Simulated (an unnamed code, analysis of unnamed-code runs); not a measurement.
# Core levels around Ge_Al in AlN (P6_3mc)

Aim: core-level binding energies of the atoms next to Ge_Al in AlN (P6_3mc), against far atoms. Model: a cell of 72 host atoms with 1 Al taken out and 1 Ge put in, relaxed beforehand.

Method: plane-wave PAW DFT, PBE; single point of a charged defect supercell with a full core hole on one atom; PAW set soft_1, in the unnamed code.

## (1) Set-up

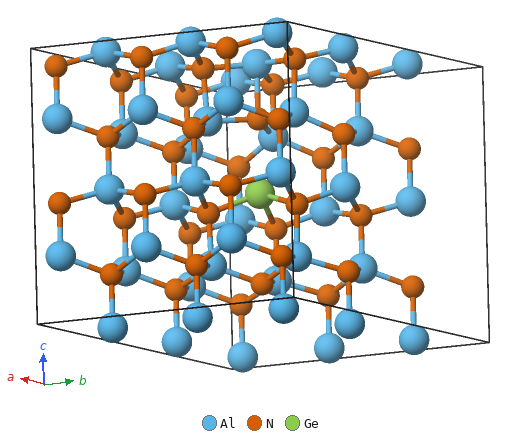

The starting structure, seen from a free direction (aluminium blue, nitrogen orange, germanium green). Some periodic images of atoms are drawn too.

The cell holds 72 atoms: 35 Al, 36 N and 1 Ge. Its edges and angles: a = 9.389 Å, b = 9.389 Å, c = 10.035 Å, α = 90.0°, β = 90.0°, γ = 120.0°. It derives from AlN (space group P6_3mc). Nearest the centre at fractional (0.444, 0.556, 0.500): Ge34 at 0.06 Å, N43 at 2.01 Å, N35 at 2.01 Å, N11 at 2.01 Å, N40 at 2.79 Å, Al66 at 3.11 Å, Al58 at 3.12 Å, Al42 at 3.12 Å. The cell carries charge −1.

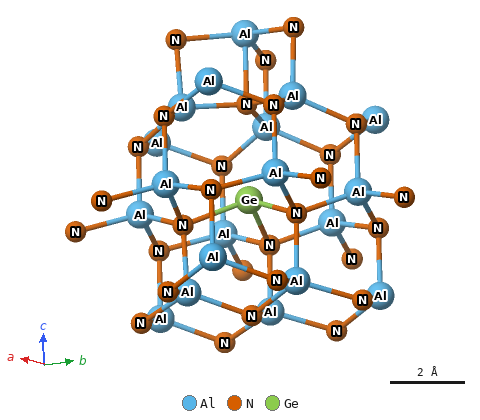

The atoms within 5 Å of the centre.

Coordinates:

```xyz
72
Lattice="9.3893 0.0000 0.0000 -4.6946 8.1313 0.0000 0.0000 0.0000 10.0348" Properties=species:S:1:pos:R:3 pbc="T T T"
Al    1.5641    0.8937    2.5089
Al   -0.0027    1.8232    4.9894
N     1.5641    0.9009    4.4290
N     0.0022    1.7701    1.9162
Al    1.5641    0.9153    7.5069
Al   -0.0158    1.7756   10.0506
N     1.5641    0.9030    9.4266
N     0.0001    1.8245    6.9153
Al    0.0064    3.6171    2.3853
Al   -1.5518    4.5063    4.9894
N    -0.0573    3.5804    4.2853
N    -1.5953    4.5371    1.9162
Al   -0.0191    3.6024    7.6360
Al   -1.5995    4.5187   10.0506
N    -0.1132    3.5481    9.5528
N    -1.5493    4.5080    6.9153
Al   -1.5733    6.3278    2.5089
Al   -3.1306    7.2269    5.0173
N    -1.5671    6.3242    4.4290
N    -3.1306    7.2269    1.9089
Al   -1.5547    6.3171    7.5069
Al   -3.1306    7.2269   10.0179
N    -1.5653    6.3232    9.4266
N    -3.1306    7.2269    6.9309
Al    4.6929    0.9020    2.5165
Al    3.1308    1.8231    4.9894
N     4.6963    0.9039    4.4312
N     3.1259    1.7701    1.9162
Al    4.6916    0.9013    7.5082
Al    3.1440    1.7756   10.0506
N     4.6931    0.9021    9.4220
N     3.1281    1.8245    6.9153
Al    3.1218    3.6171    2.3852
Ge    1.5641    4.5164    5.0779
N     3.1855    3.5803    4.2853
N     1.5641    4.5165    1.7982
Al    3.1472    3.6024    7.6360
Al    1.5641    4.5165    9.7987
N     3.2414    3.5481    9.5528
N     1.5641    4.5165    7.8006
Al    1.5641    6.3151    2.3853
Al    0.0150    7.2200    4.9894
N     1.5641    6.3887    4.2853
N    -0.0335    7.2422    1.9162
Al    1.5641    6.3446    7.6360
Al   -0.0197    7.2551   10.0506
N     1.5641    6.4533    9.5528
N     0.0147    7.2169    6.9153
Al    7.8245    0.9020    2.5165
Al    6.2587    1.8060    5.0126
N     7.8211    0.9039    4.4313
N     6.2587    1.8060    1.9109
Al    7.8258    0.9013    7.5082
Al    6.2587    1.8060   10.0148
N     7.8243    0.9021    9.4220
N     6.2587    1.8060    6.9289
Al    6.2587    3.6141    2.5165
Al    4.6799    4.5063    4.9894
N     6.2587    3.6102    4.4313
N     4.7234    4.5371    1.9162
Al    6.2587    3.6156    7.5082
Al    4.7277    4.5187   10.0506
N     6.2587    3.6138    9.4220
N     4.6774    4.5080    6.9153
Al    4.7014    6.3278    2.5089
Al    3.1132    7.2200    4.9894
N     4.6952    6.3242    4.4290
N     3.1616    7.2422    1.9162
Al    4.6828    6.3171    7.5069
Al    3.1478    7.2551   10.0506
N     4.6934    6.3232    9.4266
N     3.1134    7.2169    6.9153
```

The cell's shortest repeat is 9.4 Å.

## (2) A core hole on one atom

The cell is charged (−1), so each hole is a run of its own, at one more unit of charge.

File core.qm1.N_a/input.yaml:

```yaml
crystal:
  lattice:
    - [9.38927087, 9.0e-08, 0.0]
    - [-4.69463551, 8.13134706, 0.0]
    - [0.0, 0.0, 10.03480661]
  atoms:
    - { symbol: Al, position: [0.22153819125, 0.10991401144, 0.25002034509] }
    - { symbol: Al, position: [0.1118198487, 0.22421282357, 0.49720641038] }
    - { symbol: "N", position: [0.22197854971, 0.11079446098, 0.44136668917] }
    - { symbol: "N", position: [0.10908215795, 0.21768549148, 0.19095661592] }
    - { symbol: Al, position: [0.22286006135, 0.11255919183, 0.7480843073] }
    - { symbol: Al, position: [0.10749754933, 0.21836410611, 1.00157671926] }
    - { symbol: "N", position: [0.22210687044, 0.11105265702, 0.93939162045] }
    - { symbol: "N", position: [0.11219354519, 0.22437313172, 0.68912876899] }
    - { symbol: Al, position: [0.22309943707, 0.44483862267, 0.23769855175] }
    - { symbol: Al, position: [0.11182035541, 0.5541841446, 0.49720566214] }
    - { symbol: "N", position: [0.21405232696, 0.44031486495, 0.42704285156] }
    - { symbol: "N", position: [0.10908151185, 0.557973806, 0.19095611289] }
    - { symbol: Al, position: [0.21948161973, 0.44303008906, 0.76095168781] }
    - { symbol: Al, position: [0.10749680459, 0.5557111243, 1.00157654565] }
    - { symbol: "N", position: [0.20611144112, 0.43634471707, 0.95196533902] }
    - { symbol: "N", position: [0.112193399, 0.55439877191, 0.68912825803] }
    - { symbol: Al, position: [0.22153763649, 0.7782012771, 0.25002070898] }
    - { symbol: Al, position: [0.11096705702, 0.88877173634, 0.49998670663] }
    - { symbol: "N", position: [0.22197824483, 0.77776055759, 0.44136707845] }
    - { symbol: "N", position: [0.11096699321, 0.88877237025, 0.19022824546] }
    - { symbol: Al, position: [0.22286027992, 0.77687946874, 0.74808457645] }
    - { symbol: Al, position: [0.11096691898, 0.88877247296, 0.99832015312] }
    - { symbol: "N", position: [0.22210712617, 0.77763246353, 0.93939228917] }
    - { symbol: "N", position: [0.11096666641, 0.88877250058, 0.6906893223] }
    - { symbol: Al, position: [0.5552749565, 0.11092674398, 0.25077903865] }
    - { symbol: Al, position: [0.44555531603, 0.2242123454, 0.49720504377] }
    - { symbol: "N", position: [0.55575885535, 0.11116687985, 0.44158795891] }
    - { symbol: "N", position: [0.44176479511, 0.21768499463, 0.19095409473] }
    - { symbol: Al, position: [0.55509426797, 0.11083662289, 0.74821529462] }
    - { symbol: Al, position: [0.44402815963, 0.2183648459, 1.00157545239] }
    - { symbol: "N", position: [0.55531396967, 0.11094650603, 0.93893051647] }
    - { symbol: "N", position: [0.44534055787, 0.22437300681, 0.68912801139] }
    - { symbol: Al, position: [0.55490055942, 0.44483872543, 0.23769467091] }
    - { symbol: Ge, position: [0.44430167705, 0.5554337181, 0.50603165615] }
    - { symbol: "N", position: [0.55942803257, 0.44031146538, 0.42703876502] }
    - { symbol: "N", position: [0.44429961162, 0.5554390183, 0.1792000183] }
    - { symbol: Al, position: [0.55670797331, 0.44303164718, 0.76094873469] }
    - { symbol: Al, position: [0.44429997828, 0.55543950272, 0.97647366122] }
    - { symbol: "N", position: [0.56339335923, 0.43634558838, 0.9519647093] }
    - { symbol: "N", position: [0.44429977983, 0.55544097938, 0.77735087775] }
    - { symbol: Al, position: [0.55490022109, 0.77663907799, 0.23770000225] }
    - { symbol: Al, position: [0.44555409692, 0.88791824666, 0.49720607617] }
    - { symbol: "N", position: [0.55942311667, 0.78568426721, 0.42704491675] }
    - { symbol: "N", position: [0.44176528543, 0.89065722898, 0.19095743538] }
    - { symbol: Al, position: [0.55670999843, 0.78025936461, 0.76095261263] }
    - { symbol: Al, position: [0.44402800719, 0.89224278283, 1.00157752569] }
    - { symbol: "N", position: [0.56339489811, 0.79362889877, 0.95196639812] }
    - { symbol: "N", position: [0.44534071125, 0.88754649421, 0.68912833439] }
    - { symbol: Al, position: [0.8888129521, 0.11092643515, 0.25077992636] }
    - { symbol: Al, position: [0.77763350659, 0.22210504045, 0.49952525597] }
    - { symbol: "N", position: [0.88857053825, 0.11116756534, 0.44158927128] }
    - { symbol: "N", position: [0.77763343512, 0.22210522338, 0.19042601211] }
    - { symbol: Al, position: [0.88890371368, 0.11083673026, 0.74821573327] }
    - { symbol: Al, position: [0.77763313184, 0.22210553887, 0.9980111071] }
    - { symbol: "N", position: [0.88879347252, 0.11094649898, 0.93893110804] }
    - { symbol: "N", position: [0.77763359181, 0.22210601044, 0.69048531534] }
    - { symbol: Al, position: [0.88881233978, 0.44446395939, 0.25077884261] }
    - { symbol: Al, position: [0.77552714845, 0.5541836209, 0.49720492916] }
    - { symbol: "N", position: [0.88857213664, 0.44397991469, 0.44158802087] }
    - { symbol: "N", position: [0.78205413109, 0.55797426929, 0.19095398463] }
    - { symbol: Al, position: [0.88890309315, 0.44464532999, 0.74821511047] }
    - { symbol: Al, position: [0.78137411864, 0.55571077424, 1.00157534442] }
    - { symbol: N_a, position: [0.88879277663, 0.44442497348, 0.93893015293] }
    - { symbol: "N", position: [0.77536665746, 0.55439930188, 0.68912794149] }
    - { symbol: Al, position: [0.88982538568, 0.77820105549, 0.25002050114] }
    - { symbol: Al, position: [0.77552594571, 0.88791823969, 0.49720674746] }
    - { symbol: "N", position: [0.88894470587, 0.77776017033, 0.44136689728] }
    - { symbol: "N", position: [0.78205312195, 0.89065677236, 0.19095775103] }
    - { symbol: Al, position: [0.88718015759, 0.77687966546, 0.748084411] }
    - { symbol: Al, position: [0.78137552034, 0.89224230748, 1.00157770708] }
    - { symbol: "N", position: [0.88868671956, 0.7776325605, 0.93939196278] }
    - { symbol: "N", position: [0.77536674882, 0.88754663301, 0.6891288215] }
basis:
  ecutwfc: 420
  xc_grid: 2
hamiltonian:
  xc: pbe
  pseudopotentials: { kind: paw, core_hole: { N_a: "1s" }, paw: { folder: soft_1 } }
kpoints:
  mp_grid: { grid: [1, 1, 1] }
magnetization:
  spin_polarized: true
  initial_magnetization: 0
  spin_locking: { lock_magnetization: hard }
scf:
  occupations: { method: fermi_dirac, width: 0.01 }
  max_iter: 80
output: {}
```

The run is started by

```bash
dft run input.yaml --threads 4 --pin off --max-ram 7536MiB --backend cpu --events-out ev --progress --plain --runs-dir out
```

Numbers of over 12 decimals in the logs are rounded to 6 here.

The log of the run:

```text
[... repeated set-up lines and file paths are left out, and long positions are rounded to six places ...]
Warning: the atoms were moved onto the symmetric positions of the space group found under crystal.symmetry.tolerance 1.0e-5 (fractional; [...]
Engine: dft, aarch64-unknown-linux-gnu
Pseudopotentials: kind: paw
Pseudopotential: Al, paw, valence charge 3, recommended cutoff 420 eV (normal), soft_1/Al.paw
Pseudopotential: N, paw, valence charge 5, recommended cutoff 420 eV (normal), soft_1/N.paw
Pseudopotential: Ge, paw, valence charge 14, recommended cutoff 420 eV (normal), soft_1/Ge.paw
Pseudopotential: N_a, paw, valence charge 6, recommended cutoff 420 eV (normal), soft_1/N.paw, 1s core hole on 1 atom (core spin parallel to the valence's): core energy change +497.568866 eV an atom, in the total energy; [...]
Several datasets of one element share the cell: N, N_a
Functional definition: PBE
  parameter kappa = 0.804
  parameter beta = 0.066725
  exchange = pbe_x(kappa = kappa, mu = beta*pi^2/3)
  correlation = pbe_c(beta = beta)
Crystal: 72 atoms, lattice volume = 766.132 Å³
Basis set: ecut = 420 eV, 14913 PW (Γ), exchange–correlation on 128×128×144 points (8 copies of the dense FFT grid, shifted against one another)
Bands: 222, of which v1, the nominal top of the filled ones, is band 150 counted from 1 (149 counted from 0)
Symmetry: 2 space group operations
Space group: Cm (ITA 8), of the structure as read, at distance tolerance 9.2e-5 Å
k-points: 1
Non-local potential: Al, projectors of the file, l = 0: 2, l = 1: 2, l = 2: 1
Non-local potential: N, projectors of the file, l = 0: 2, l = 1: 2, l = 2: 1
Non-local potential: Ge, projectors of the file, l = 0: 2, l = 1: 2, l = 2: 3, l = 3: 1
Non-local potential: N_a, projectors of the file, l = 0: 2, l = 1: 2, l = 2: 1
PAW form: soft (Blöchl's): semilocal exchange-correlation on the pseudo side does not see the compensation charge
PAW one-centre angular grid: Al, 110 points (default); XC on 64 Gauss nodes
PAW one-centre angular grid: N, 110 points (default); XC on 64 Gauss nodes
PAW one-centre angular grid: Ge, 590 points (default); XC on 64 Gauss nodes
PAW one-centre angular grid: N_a, 110 points (default); XC on its mesh's 2281 points in the sphere
Initial density: superposition of atomic densities (chi_scale 0.1, normalization cell, long waves kept (reshape's long-wave potential 0.24 eV rms))
Initial wavefunctions: pseudopotential atomic-orbital guess
Functional: x = pbe(κ = 0.804, μ = 0.219515), c = pbe(β = 0.066725)
SCF iter   1: F=—  HF=-36679.208778 eV  |F-HF|=—  |Δ(HF+E_count)|=         —  Δρ=6.85e-2 (↑6.85e-2 ↓6.85e-2)  dr2=1.80e2  dr2_m=5.15e-8  M=0.000 μB ∫|m|=0.000 μB  β_m=0.30  ethr=3.10e-3  ⟨swp⟩=6.0  Hψ=2014  notcnv=0  defer=6
preconditioner: auto → Resta (q_TF=auto, 2.334 Å⁻¹)  ε∞=3.6  [insulator: Δε(μ)=3.138 eV  Ē_g=14.041 eV  σ=0.010 eV  W_gap=1.00  n_scr=162 (ndim 8)  ℏωp=22.8 eV  f_vac=0.000  D(μ)=0.00/eV (n_scr^D=0)  ε∞_Penn≈3.6]
spin=Collinear: Resta preconditioning applied to the charge; magnetization (m = ρ↑ − ρ↓) channel mixes plain (no charge-response kernel on spin).
SCF iter   2: F=—  HF=-36638.049142 eV  |F-HF|=—  |Δ(HF+E_count)|=    4.12e1  Δρ=3.31e-2 (↑3.31e-2 ↓3.29e-2)  dr2=4.33e1  dr2_m=4.91e-2  M=0.000 μB ∫|m|=0.246 μB  β_m=0.43  ethr=3.10e-3  ⟨swp⟩=2.0  Hψ=809  notcnv=0  defer=136
SCF iter   3: F=—  HF=-36626.458119 eV  |F-HF|=—  |Δ(HF+E_count)|=    1.16e1  Δρ=1.41e-2 (↑1.41e-2 ↓1.41e-2)  dr2=3.69e0  dr2_m=8.56e-3  M=0.000 μB ∫|m|=0.303 μB  β_m=0.68  ethr=3.10e-3  ⟨swp⟩=2.5  Hψ=804  notcnv=0  defer=136
SCF iter   4: F=—  HF=-36626.026446 eV  |F-HF|=—  |Δ(HF+E_count)|=   4.32e-1  Δρ=2.33e-3 (↑2.33e-3 ↓2.33e-3)  dr2=1.47e-1  dr2_m=4.40e-3  M=0.000 μB ∫|m|=0.319 μB  β_m=0.65  ethr=1.23e-3  ⟨swp⟩=3.0  Hψ=524  notcnv=0  defer=136
SCF iter   5: F=—  HF=-36626.033145 eV  |F-HF|=—  |Δ(HF+E_count)|=   6.70e-3  Δρ=9.23e-4 (↑9.23e-4 ↓8.98e-4)  dr2=1.66e-2  dr2_m=1.53e-3  M=0.000 μB ∫|m|=0.333 μB  β_m=0.69  ethr=4.89e-5  ⟨swp⟩=4.0  Hψ=624  notcnv=0  defer=136
SCF iter   6: F=—  HF=-36626.040925 eV  |F-HF|=—  |Δ(HF+E_count)|=   7.78e-3  Δρ=3.84e-4 (↑3.84e-4 ↓3.56e-4)  dr2=2.23e-3  dr2_m=3.08e-4  M=0.000 μB ∫|m|=0.343 μB  β_m=0.83  ethr=5.52e-6  ⟨swp⟩=3.0  Hψ=618  notcnv=0  defer=136
SCF iter   7: F=—  HF=-36626.042817 eV  |F-HF|=—  |Δ(HF+E_count)|=   1.89e-3  Δρ=9.95e-5 (↑8.71e-5 ↓9.95e-5)  dr2=2.36e-4  dr2_m=9.20e-6  M=0.000 μB ∫|m|=0.351 μB  β_m=0.82  ethr=7.43e-7  ⟨swp⟩=2.0  Hψ=606  notcnv=0  defer=136
SCF iter   8: F=—  HF=-36626.042881 eV  |F-HF|=—  |Δ(HF+E_count)|=   6.36e-5  Δρ=4.67e-5 (↑4.67e-5 ↓4.20e-5)  dr2=5.64e-5  dr2_m=5.59e-7  M=0.000 μB ∫|m|=0.352 μB  β_m=0.74  ethr=7.86e-8  ⟨swp⟩=2.0  Hψ=608  notcnv=0  defer=136
SCF iter   9: F=—  HF=-36626.043638 eV  |F-HF|=—  |Δ(HF+E_count)|=   7.57e-4  Δρ=8.82e-6 (↑8.82e-6 ↓8.00e-6)  dr2=1.89e-6  dr2_m=4.98e-8  M=0.000 μB ∫|m|=0.352 μB  β_m=0.85  ethr=1.88e-8  ⟨swp⟩=2.0  Hψ=744  notcnv=0  defer=136
SCF iter  10: F=—  HF=-36626.043639 eV  |F-HF|=—  |Δ(HF+E_count)|=   8.45e-7  Δρ=3.10e-6 (↑3.10e-6 ↓3.07e-6)  dr2=2.87e-7  dr2_m=4.29e-10  M=0.000 μB ∫|m|=0.353 μB  β_m=0.74  ethr=6.31e-10  ⟨swp⟩=2.0  Hψ=608  notcnv=0  defer=136
SCF iter  11: F=-36626.043639 eV  HF=-36626.043639 eV  |F-HF|=2.66e-9  |Δ(HF+E_count)|=   3.40e-8  Δρ=8.15e-7 (↑8.15e-7 ↓7.98e-7)  dr2=1.48e-8  dr2_m=2.45e-11  M=0.000 μB ∫|m|=0.353 μB  ethr=3.33e-11  ⟨swp⟩=3.0  Hψ=964  notcnv=0
SCF 1 converged in 11 iterations: F = -36626.043639 eV  dr2 = 1.48e-8
  greatest PAW one-centre occupation: 0.998 electrons in one spin orbital (limit 2), on the Ge atom at site 33 (counted from 0), in its partial waves of l = 2
SCF converged after 11 iterations
Stability checked in part: among states of this total moment the steps that led to this state did not find it unstable. No probe was made; neither looks for a lower state of another moment (fixed_total_moment; see scf.lower_state_search)
Magnetization: 0.0000 μB (150.0000 up, 150.0000 down)
Absolute magnetization: 0.3536 μB (∫|ρ↑−ρ↓|, with the PAW one-centre terms)
Spin contamination: 0.0103 ħ² per cell (⟨S²⟩ above its minimum at these occupations)
Per-site moments (μB) at R_I (Å): [(5.715118415827529e-6, 0.778144), (-8.104240407593141e-7, 0.781189), (2.2455324326855114e-5, 0.783239), [... 69 left out ...]
Free energy (F): -36626.043639 eV
Harris-Foulkes:  -36626.043639 eV  (|F-HF|=2.66e-9)
Internal energy: -36626.043639 eV  (E = F + TS)
E sigma→0 (E₀):  -36626.043639 eV
Fermi energy:    10.291435 (↑ 10.287294, ↓ 10.323484) eV
--- Per-component energies (eV) ---
  E_band       = 390.086145
  E_kinetic    = 5747.093794
  E_local      = -10461.849341  (includes V_loc(G=0)·N_el)
  E_nonlocal   = 1816.841830
  E_hartree    = 4171.436584
  E_xc         = -3606.139818
  E_vxc        = -3896.828731  (∫ρ·V_xc dr)
  E_paw        = -23017.245190  (= ΣΔE_a)
  E_vpaw       = -1158.081797  (= ΣTr[D̂ρ^β])
  E_aug_tail   = 0.031760  (compensation charges beyond the density's cutoff)
  E_ewald      = -11773.782122
  E_core_change = 497.568866  (= ΣΔE_core)
  E_smearing   = -0.000000  (= −TS)
  E_closure    = -0.000000  (closes the sum)
  Σ components = -36626.043639   (vs F -36626.043639, Δ=0.00e0)
```

The job ended after 10 s (4 threads of Arm Neoverse V1, shared host; peak memory 1.3 GiB).

The column dr2 measures how far the density is from self-consistency, as an energy; F and HF (Harris–Foulkes) agree once it is small.

## (3) The other atoms

The same input with the label on another atom. Differences of total energies between atoms of one element are shifts of the binding energy; the hole's own image term cancels, but its interaction with the images of the charged defect depends on where it sits, and is left in.

```
atom  shell  distance (Å)  shift from the farthest atom (eV)  time
Al66     2p          3.12                              -0.08  11 s
Al41     2p          3.18                              -0.31  10 s
Al22     2p          7.38                              +0.00  11 s
 N43     1s          2.01                              -0.31  11 s
 N40     1s          2.79                              -1.30  11 s
 N63     1s          6.50                              +0.00  10 s
```

## (4) Outcome

| Property | Result |
| --- | --- |
| shift of N 1s on N40, 2.8 Å from the centre | -1.30 eV |
| shift of N 1s on N43, 2.0 Å from the centre | -0.31 eV |
| shift of Al 2p on Al41, 3.2 Å from the centre | -0.31 eV |
| shift of Al 2p on Al66, 3.1 Å from the centre | -0.08 eV |

What this shows: The largest shift is -1.30 eV, on N40: a lower binding energy, as for an atom that has gained charge or whose hole is screened by the defect's electrons. Total-energy differences hold the final-state screening. The far atom is only some ångströms off, so it stands for the bulk roughly; holes see their images. What this leaves open: sampling at the zone centre alone can move energies of charged and open-shell states by tenths of an eV or more in cells of this size; PBE makes the gap too small and tends to spread out bound carriers.

[Logs are printed without paths, hosts, clocks, repeated set-up lines and the standing remarks that a program may print on its own settings, such as how far it seeks lower states.]

[Hosts, paths, dates, database ids (printed as entryN), source tags and the programs' standing remarks are cut or masked in the printed files.]

[For some hosts the program warned that the k-mesh of the response run may be too coarse for force constants and the static dielectric constant; such warnings are not shown here.]
